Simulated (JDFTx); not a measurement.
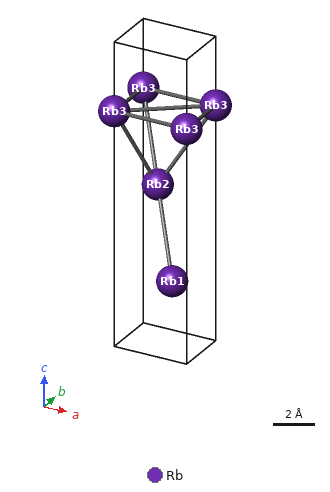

**Figure 1.** The input geometry (ball-and-stick view of the cell of the calculation, with the vacuum cut short, seen slightly off an axis; atoms are numbered from 1 in the order of the input). An atom can appear more than once, as a periodic image. Near neighbours in the periodic cell (some may lie outside the picture): Rb has 9 Rb at 5.15 Å; Rb has 12 Rb at 5.15 Å.

## Rb: field calculation

- system: Rb (slab, 3 atoms in the cell)
- method: Kohn-Sham DFT of a periodic cell, PBEsol with D3, PseudoDojo-SR-PBEsol-0.4.1-standard, no spin polarisation (JDFTx 1.7.0 (patched build))

The structure derives from a Materials Project entry.

Input
```
lattice \
    9.7275055685    -4.8637527843     0.0000000000 \
    0.0000000000     8.4242669378     0.0000000000 \
    0.0000000000     0.0000000000    44.2308419447
coords-type Lattice
ion Rb     0.6666666667     0.3333333333     0.3204312944 0
ion Rb     0.3333333333     0.6666666667     0.5000000000 1
ion Rb     0.0000000000     0.0000000000     0.6795687056 1

ion-species pseudo/Rb.upf
elec-cutoff 19
elec-ex-corr gga-PBEsol
van-der-waals D3
kpoint-folding 6 6 1
elec-smearing Fermi 0.0018374661
elec-n-bands 20
electronic-SCF nIterations 100 energyDiffThreshold 1e-08
electronic-minimize nIterations 30 energyDiffThreshold 1e-7
coulomb-interaction Slab 001
coulomb-truncation-embed 0.000000 0.000000 0.500000
electric-field 0 0 0.00388938
converge-empty-states yes
forces-output-coords Cartesian

dump-name run.$VAR
dump End Ecomponents EigStats BandEigs Kpoints Forces Dipole ElecDensity Dtot KEdensity
```

Run as:
```bash
jdftx -c 1 -i Rb.in -o Rb.out
```

Log
```
*************** JDFTx 1.7.0 (patched build) ***************

Input parsed successfully to the following command list (including defaults):
[... the input with its defaults ...]

---------- Setting up symmetries ----------

Found 24 point-group symmetries of the bravais lattice
Found 6 space-group symmetries with basis
reduced to 6 space-group symmetries with electric field
Applied RMS atom displacement 4.58559e-10 bohrs to make symmetries exact.

---------- Initializing the Grid ----------
R =
[      9.72751     -4.86375            0  ]
[            0      8.42427            0  ]
[            0            0      44.2308  ]
unit cell volume = 3624.59
G =
[   0.645919   0.372922         -0  ]
[          0   0.745844          0  ]
[          0         -0   0.142054  ]
Minimum fftbox size, Smin = [  40  40  176  ]
Chosen fftbox size, S = [  40  40  180  ]

---------- Exchange Correlation functional ----------
Initalized PBEsol GGA exchange.
Initalized PBEsol GGA correlation.

---------- Setting up pseudopotentials ----------
Width of ionic core gaussian charges (only for fluid interactions / plotting) set to 0

Reading pseudopotential file 'pseudo/Rb.upf':
  'Rb' pseudopotential, 'PBESOL' functional
  Generated using ONCVPSP code by D. R. Hamann
  9 valence electrons, 3 orbitals, 6 projectors, 1001 radial grid points, with lMax = 2
    4S    l: 0   occupation:  2.0   eigenvalue: -1.172517
    4P    l: 1   occupation:  6.0   eigenvalue: -0.587197
    5S    l: 0   occupation:  1.0   eigenvalue: -0.081675
  WARNING: large normalization error in atomic orbital 2s (integral: 0.976098).
  Core radius for overlap checks: 1.85 bohrs.

Initialized 1 species with 3 total atoms.

Folded 1 k-points by 6x6x1 to 36 k-points.

---------- Setting up k-points, bands, fillings ----------
Adding inversion symmetry to k-mesh for non-inversion-symmetric unit cell.
Reduced to 7 k-points under symmetry.
Computing the number of bands and number of electrons
Calculating initial fillings.
nElectrons:  27.000000   nBands: 20   nStates: 7

----- Setting up reduced wavefunction bases (one per k-point) -----
average nbasis = 14342.583 , ideal nbasis = 14337.823

---------- Setting up coulomb interaction ----------
Setting up double-sized grid for truncated Coulomb potentials:
R =
[      9.72751     -4.86375            0  ]
[            0      8.42427            0  ]
[            0            0      88.4617  ]
unit cell volume = 7249.18
G =
[   0.645919   0.372922         -0  ]
[          0   0.745844          0  ]
[          0         -0  0.0710272  ]
Chosen fftbox size, S = [  40  40  360  ]
Integer grid location selected as the embedding center:
   Grid: [  0  0  90  ]
   Lattice: [  0  0  0.5  ]
   Cartesian: [  0  0  22.1154  ]
Constructing Wigner-Seitz cell: 8 faces (6 quadrilaterals, 2 hexagons)
Range-separation parameter for embedded mesh potentials due to point charges: 0.625369 bohrs.
Initialized slab truncation along lattice direction 001

Initializing DFT-D3 calculator:
	Parameters set for gga-PBEsol functional
	s6:  1.000  s_r6:  1.345
	s8:  0.612  s_r8:  1.000
	Per-atom parameters loaded for:
	Rb:  sqrtQ[a0]:  9.555  Rcov[a0]:  3.572  CN: [ 0.00 0.97 ]

---------- Setting up 2D ewald sum ----------
Optimum gaussian width for ewald sums = 5.400318 bohr.
Real space sums over 289 unit cells with max indices [  8  8  0  ]
Reciprocal space sums over 81 terms with max indices [  4  4  0  ]

Computing DFT-D3 correction:
# coordination-number Rb 3.797 5.073 3.797
# diagonal-C6 Rb 476.26 476.26 476.26
EvdW_6 =   -0.001166
EvdW_8 =   -0.008040

---------- Allocating electronic variables ----------
Initializing wave functions:  linear combination of atomic orbitals
Note: number of bands (20) exceeds available atomic orbitals (15)
Rb pseudo-atom occupations:   s ( 2 1 )  p ( 6 )
	FillingsUpdate:  mu: -0.017428645  nElectrons: 27.000000
LCAOMinimize: Iter:   0  F: -72.5944899675134536  |grad|_K:  6.445e-02  alpha:  1.000e+00
LCAOMinimize: 	Step increased F by 8.100932e-01, reducing alpha to 4.535842e-02.
	FillingsUpdate:  mu: -0.057106228  nElectrons: 27.000000
LCAOMinimize: Iter:   1  F: -72.8710546534776284  |grad|_K:  8.203e-03  alpha:  4.536e-02  linmin: -1.829e-01  cgtest:  1.232e+00
[... 11 lines of inner loops ...]
LCAOMinimize: Iter:   5  F: -72.8780331950549112  |grad|_K:  1.825e-05  alpha:  4.640e-01  linmin: -2.420e-04  cgtest:  1.521e-03
	FillingsUpdate:  mu: -0.074542200  nElectrons: 27.000000
LCAOMinimize: Iter:   6  F: -72.8780332412165990  |grad|_K:  1.020e-05  alpha:  9.848e-02  linmin: -1.243e-04  cgtest:  2.572e-04
LCAOMinimize: Converged (|Delta F|<1.000000e-06 for 2 iters).

Computing DFT-D3 correction:
# coordination-number Rb 3.797 5.073 3.797
# diagonal-C6 Rb 476.26 476.26 476.26
EvdW_6 =   -0.001166
EvdW_8 =   -0.008040

-------- Electronic minimization -----------
Will mix electronic density at each iteration.
	FillingsUpdate:  mu: -0.074542200  nElectrons: 27.000000
	FillingsUpdate:  mu: -0.101059300  nElectrons: 27.000000
SCF: Cycle:  0   F: -72.920226005418286   dF: -4.219e-02   |Residual|: 1.153e-02   |deigs|: 1.717e-01
	FillingsUpdate:  mu: -0.101345485  nElectrons: 27.000000
SCF: Cycle:  1   F: -72.921454560099335   dF: -1.229e-03   |Residual|: 8.569e-03   |deigs|: 1.048e-02
	FillingsUpdate:  mu: -0.100599969  nElectrons: 27.000000
SCF: Cycle:  2   F: -72.922723245435492   dF: -1.269e-03   |Residual|: 4.613e-03   |deigs|: 2.624e-03
	FillingsUpdate:  mu: -0.099717309  nElectrons: 27.000000
SCF: Cycle:  3   F: -72.923543690156592   dF: -8.204e-04   |Residual|: 2.584e-03   |deigs|: 1.299e-03
	FillingsUpdate:  mu: -0.099017198  nElectrons: 27.000000
SCF: Cycle:  4   F: -72.923878221638788   dF: -3.345e-04   |Residual|: 2.528e-03   |deigs|: 4.926e-04
	FillingsUpdate:  mu: -0.098607541  nElectrons: 27.000000
SCF: Cycle:  5   F: -72.923929213737168   dF: -5.099e-05   |Residual|: 1.822e-03   |deigs|: 4.488e-04
	FillingsUpdate:  mu: -0.098456798  nElectrons: 27.000000
SCF: Cycle:  6   F: -72.923940135901972   dF: -1.092e-05   |Residual|: 1.964e-03   |deigs|: 2.339e-04
	FillingsUpdate:  mu: -0.096962533  nElectrons: 27.000000
SCF: Cycle:  7   F: -72.923956834436126   dF: -1.670e-05   |Residual|: 2.879e-03   |deigs|: 1.643e-03
	FillingsUpdate:  mu: -0.095742849  nElectrons: 27.000000
SCF: Cycle:  8   F: -72.923984909327601   dF: -2.807e-05   |Residual|: 1.204e-03   |deigs|: 1.032e-03
	FillingsUpdate:  mu: -0.093832100  nElectrons: 27.000000
SCF: Cycle:  9   F: -72.924037741040607   dF: -5.283e-05   |Residual|: 2.376e-03   |deigs|: 1.919e-03
	FillingsUpdate:  mu: -0.092729058  nElectrons: 27.000000
SCF: Cycle: 10   F: -72.924079484279076   dF: -4.174e-05   |Residual|: 1.775e-03   |deigs|: 1.132e-03
	FillingsUpdate:  mu: -0.091609400  nElectrons: 27.000000
SCF: Cycle: 11   F: -72.924085206505040   dF: -5.722e-06   |Residual|: 1.752e-03   |deigs|: 1.209e-03
	FillingsUpdate:  mu: -0.091261886  nElectrons: 27.000000
SCF: Cycle: 12   F: -72.924092801719823   dF: -7.595e-06   |Residual|: 7.943e-04   |deigs|: 3.462e-04
	FillingsUpdate:  mu: -0.090567703  nElectrons: 27.000000
SCF: Cycle: 13   F: -72.924095335267353   dF: -2.534e-06   |Residual|: 7.349e-04   |deigs|: 7.241e-04
	FillingsUpdate:  mu: -0.088295375  nElectrons: 27.000000
SCF: Cycle: 14   F: -72.924101697094088   dF: -6.362e-06   |Residual|: 6.066e-04   |deigs|: 2.256e-03
	FillingsUpdate:  mu: -0.087919688  nElectrons: 27.000000
SCF: Cycle: 15   F: -72.924105109232698   dF: -3.412e-06   |Residual|: 6.998e-04   |deigs|: 3.788e-04
	FillingsUpdate:  mu: -0.087157893  nElectrons: 27.000000
SCF: Cycle: 16   F: -72.924106706668397   dF: -1.597e-06   |Residual|: 3.089e-04   |deigs|: 8.193e-04
	FillingsUpdate:  mu: -0.087017373  nElectrons: 27.000000
SCF: Cycle: 17   F: -72.924107129803033   dF: -4.231e-07   |Residual|: 3.222e-04   |deigs|: 2.302e-04
	FillingsUpdate:  mu: -0.086447436  nElectrons: 27.000000
SCF: Cycle: 18   F: -72.924108373794056   dF: -1.244e-06   |Residual|: 1.374e-04   |deigs|: 5.970e-04
	FillingsUpdate:  mu: -0.086438658  nElectrons: 27.000000
SCF: Cycle: 19   F: -72.924108506510095   dF: -1.327e-07   |Residual|: 6.898e-05   |deigs|: 4.499e-05
	FillingsUpdate:  mu: -0.086376136  nElectrons: 27.000000
SCF: Cycle: 20   F: -72.924108608463683   dF: -1.020e-07   |Residual|: 3.859e-05   |deigs|: 7.146e-05
	FillingsUpdate:  mu: -0.086388558  nElectrons: 27.000000
SCF: Cycle: 21   F: -72.924108622847797   dF: -1.438e-08   |Residual|: 2.712e-05   |deigs|: 1.464e-05
	FillingsUpdate:  mu: -0.086413191  nElectrons: 27.000000
SCF: Cycle: 22   F: -72.924108625546864   dF: -2.699e-09   |Residual|: 1.309e-05   |deigs|: 2.553e-05
	FillingsUpdate:  mu: -0.086407363  nElectrons: 27.000000
SCF: Cycle: 23   F: -72.924108626446213   dF: -8.993e-10   |Residual|: 7.915e-06   |deigs|: 5.638e-06
SCF: Converged (|Delta E|<1.000000e-08 for 2 iters).

Setting wave functions to eigenvectors of Hamiltonian
Converging empty states (this may take a while):
EmptyStates: None of the convergence criteria satisfied.
|deigs|: 6.518e-05

Computing DFT-D3 correction:
# coordination-number Rb 3.797 5.073 3.797
# diagonal-C6 Rb 476.26 476.26 476.26
EvdW_6 =   -0.001166
EvdW_8 =   -0.008040

# Ionic positions in lattice coordinates:
ion Rb   0.666666666666667   0.333333333333333   0.320431294400000 0
ion Rb   0.333333333333333   0.666666666666667   0.500000000000000 1
ion Rb   0.000000000000000  -0.000000000000000   0.679568705600000 1

# Forces in Cartesian coordinates:
force Rb   0.000000000000000   0.000000000000000   0.001059793029770 0
force Rb   0.000000000000000   0.000000000000000  -0.000050966936204 1
force Rb   0.000000000000000   0.000000000000000  -0.000988910458991 1

# Energy components:
   Eewald =     -250.0682372966038258
Eexternal =       -0.0026442035782365
       EH =     -191.7614209380311934
     Eloc =      363.3836500695284712
      Enl =       -3.4036074233781650
     EvdW =       -0.0092063850046924
      Exc =      -20.8375566802153465
 Exc_core =        8.2081888569586425
       KE =       21.5675206519894402
-------------------------------------
     Etot =      -72.9233133483348581
       TS =        0.0007952781113512
-------------------------------------
        F =      -72.9241086264462126

IonicMinimize: Iter:   0  F: -72.924108626446213  |grad|_K:  4.043e-04
IonicMinimize: None of the convergence criteria satisfied after 0 iterations.

#--- Lowdin population analysis ---
# oxidation-state Rb +0.056 +0.028 +0.015

Dumping 'run.eigStats' ...
	eMin: -1.153732 at state 0 ( [ +0.000000 +0.000000 +0.000000 ] spin 0 )
	HOMO: -0.088441 at state 5 ( [ +0.166667 +0.333333 +0.000000 ] spin 0 )
	mu  : -0.086379
	LUMO: -0.077578 at state 3 ( [ +0.000000 +0.500000 +0.000000 ] spin 0 )
	eMax: +0.028676 at state 0 ( [ +0.000000 +0.000000 +0.000000 ] spin 0 )
	HOMO-LUMO gap: +0.010864
	Optical gap  : +0.015214 at state 5 ( [ +0.166667 +0.333333 +0.000000 ] spin 0 )
WARNING: the last solve of the electrons (or of bands or displaced states from it) ended unconverged.
Done!
```

Summary

```tsv
quantity	value
outcome	converged
electrons treated	27
free energy	−1984.3661 eV
Fermi energy	−2.351 eV
gap on the k-point mesh	none (metallic)
largest force (length of the vector)	0.054 eV/Å
dipole moment	1.73 D
hardware	1 thread of AMD EPYC (Zen 3), 16 GiB of memory available, shared host
wall time	1.7 min
peak memory	0.19 GiB
```

Notes

Notes on the run: WARNING: large normalization error in atomic orbital 2s (integral: 0.976098); WARNING: the last solve of the electrons (or of bands or displaced states from it) ended unconverged. Points of doubt noted for this run: forces on coarse density grid; slab dipole by some per cent.
